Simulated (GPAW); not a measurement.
# Optical spectrum of Mg2C3, level by level, part 2 of 2

Settings are changed, step by step, from a base run on Mg2C3.

GPAW 26.7.0; DFT, RPBE, plane-wave PAW (GPAW data sets), scalar-relativistic, RPA, optical limit.

So far. Step 5 (Broadening, 0.3 eV): ε∞ along x hardly moves (6.290 to 6.278), at about the same cost with the bands' step included (this step alone took 18 s, against 18 s). The two runs hold different numbers of directions, so their times don't compare closely. Step 6 (Long-range kernel, α = 0.35 with scissors of 1.5 eV): ε∞ along x goes from 6.29 to 5.78, at about the same cost with the bands' step included (this step alone took 18 s, against 18 s).

### 8. Bootstrap kernel with scissors of 1 eV (continued)

Level of this step: DFT, RPBE, plane-wave PAW (GPAW data sets), scalar-relativistic, linear-response TDDFT with the bootstrap kernel, optical limit (GPAW).

The runs together. The Im ε by photon energy; read off at these points:

```csv
photon energy (eV),base run,bootstrap kernel with scissors of 1 eV
0.0,0,0
1.0,0.105,0.0695
2.0,0.378,0.188
3.0,3.46,0.597
4.0,6.78,5.72
4.4,8.24,8.45
5.0,7.06,9.38
5.3,6.34,10.1
6.0,3.91,7.44
7.0,3.56,3.87
8.0,4.31,3.74
9.0,4.59,4.45
9.3,4.62,4.02
10.0,4.29,4.61
11.0,2.63,3.87
12.0,1.83,2.36
13.0,1.48,1.66
14.0,1.28,1.37
```

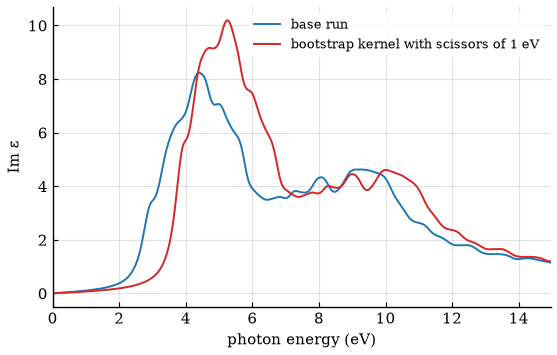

Im ε, plotted against photon energy.

ε∞ along x goes from 6.29 to 6.20, at about the same cost with the bands' step included (this step alone took 18 s, against 18 s). Kernel and scissors change together here, so their effects are mixed. The two runs hold different numbers of directions, so their times don't compare closely.

### 9. Fewer bands

Transitions reach only as high as the empty bands summed, and the bands left out also lower the static response.

This step: DFT, RPBE, plane-wave PAW (GPAW data sets), scalar-relativistic, RPA, optical limit (GPAW 26.7.0).

df.py

```python
from gpaw.response.df import DielectricFunction

df = DielectricFunction('full.gpw', frequencies={'type': 'nonlinear', 'domega0': 0.03, 'omega2': 8},
                        ecut=50,
                        eta=0.2,
                        nbands=23,
                        txt='df.txt')
for direction in ['x']:
    df.get_dielectric_function(xc='RPA', direction=direction, filename=f'df_{direction}.csv')
```

Launch:

```
> OMP_NUM_THREADS=1 python df.py
```

The log of the run:

```text
Using integrator: PointIntegrator
NonLinearFrequencyDescriptor(from 0.000 to 87.150 eV, 528 points)
Nonperiodic BCs:  [False False False]
Using integrator: PointIntegrator
NonLinearFrequencyDescriptor(from 0.000 to 87.150 eV, 528 points)
Nonperiodic BCs:  [False False False]

Calculating chi0 body with:
    Ground state adapter containing:
    Number of spins: 1
    Number of kpoints: 384
    Number of irreducible kpoints: 114
    Number of completely occupied states: 16
    Number of partially occupied states: 16

    Linear response parametrization:
    q_c: [0.0, 0.0, 0.0]
[...]
Calculating chi0 optical extensions with:
    Ground state adapter containing:
    Number of spins: 1
    Number of kpoints: 384
    Number of irreducible kpoints: 114
    Number of completely occupied states: 16
    Number of partially occupied states: 16

    Linear response parametrization:
    Number of frequency points: 528
    Planewave cutoff: 50.0
    Number of bands: 23
    Number of planewaves: 39
    Broadening (eta): 0.2
Integrating chi0 head and wings.

Symmetries of q_c:
    Direct symmetries (Uq -> q): 4
    Indirect symmetries (TUq -> q): 0
In total 4 allowed symmetries.

114 groups of equivalent kpoints. 70.3125% reduction.

Integral kind: spectral function wings
```

It took 9.3 s on 1 thread of Arm Neoverse V2, shared host; peak memory 0.25 GiB.

Numbers from this step:

| Item | Value |
| --- | --- |
| electronic dielectric constant ε∞ along x | 6.044 |

The runs together. Table of Im ε by photon energy; read off at these points:

```csv
photon energy (eV),base run,fewer bands
0.0,0,0
1.0,0.105,0.102
2.0,0.378,0.367
3.0,3.46,3.34
4.0,6.78,6.48
4.4,8.24,7.96
5.0,7.06,7.07
6.0,3.91,4.02
7.0,3.56,3.61
8.0,4.31,4.33
9.0,4.59,4.63
9.3,4.62,-
10.0,4.29,-
11.0,2.63,-
12.0,1.83,-
13.0,1.48,-
14.0,1.28,-
```

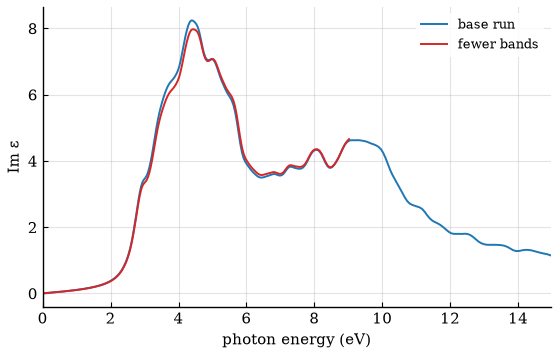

Im ε against photon energy.

ε∞ along x goes from 6.29 to 6.04, at about the same cost with the bands' step included (this step alone took 9.3 s, against 18 s). The two runs hold different numbers of directions, so their times don't compare closely.

### 10. Cost and result

Missteps, static runs and runs along another axis are left out of this table.

Times include the step that made the bands; memory is that of the last step alone.

Times are for 1 thread of Arm Neoverse V2, shared host. The series side by side:

```csv
no.,run,electronic dielectric constant ε∞ along x,time,memory (GiB)
1,"dielectric function, RPA",6.290,3.5 min,0.25
2,"broadening, 0.3 eV",6.278,3.5 min,0.25
3,"long-range kernel, α = 0.35 with scissors of 1.5 eV",5.782,3.5 min,0.25
4,bootstrap kernel with scissors of 1 eV,6.203,3.5 min,0.25
5,fewer bands,6.044,3.3 min,0.25
```

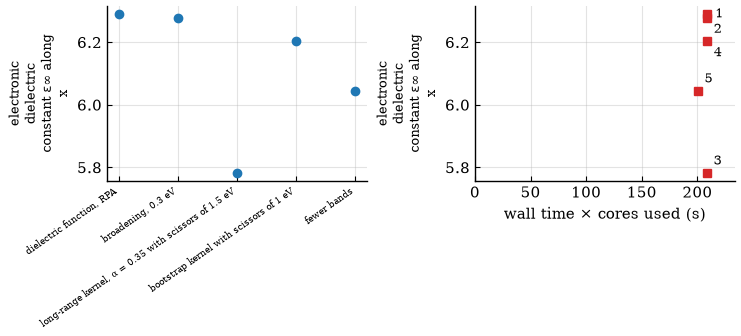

The series as plots; the last panel sets the first result against cost, with the runs numbered as in the table.

### 11. Results

```
electronic dielectric constant ε∞, mean over x, y and z (by symmetry where fewer were run) (RPA) : 6.75
```

ε∞, missteps apart, moves most in “long-range kernel, α = 0.35 with scissors of 1.5 eV, E ∥ x” (-8 %), “fewer bands, E ∥ x” (-4 %) and “bootstrap kernel with scissors of 1 eV, E ∥ x” (-1 %). It changes by under 1 % in “broadening, 0.3 eV, E ∥ x”. On the mesh the gap is 1.76 eV and the least direct gap 2.45 eV, so on this mesh the band edges lie at different points. Across the runs of step 10 the electronic dielectric constant ε∞ along x runs from 5.78 (long-range kernel, α = 0.35 with scissors of 1.5 eV) to 6.29 (dielectric function, RPA). In the base spectrum excitons and phonon-assisted transitions are missing; RPBE gaps are as a rule too small, which pulls the onset down and ε∞ up. Long-range and bootstrap kernels model the attraction of electron and hole only roughly. In the base run the sum runs over mesh points 0.24 Å⁻¹ apart with no interpolation, so peaks are partly noise of the mesh and static values carry its error.

[Machine, clock and banner lines and Python warnings are left out of the logs.]

[Logs are printed without paths, hosts, clocks, repeated set-up lines and the standing remarks that a program may print on its own settings, such as how far it seeks lower states.]

[Hosts, paths, dates, database ids (printed as entryN), source tags and the programs' standing remarks are cut or masked in the printed files.]
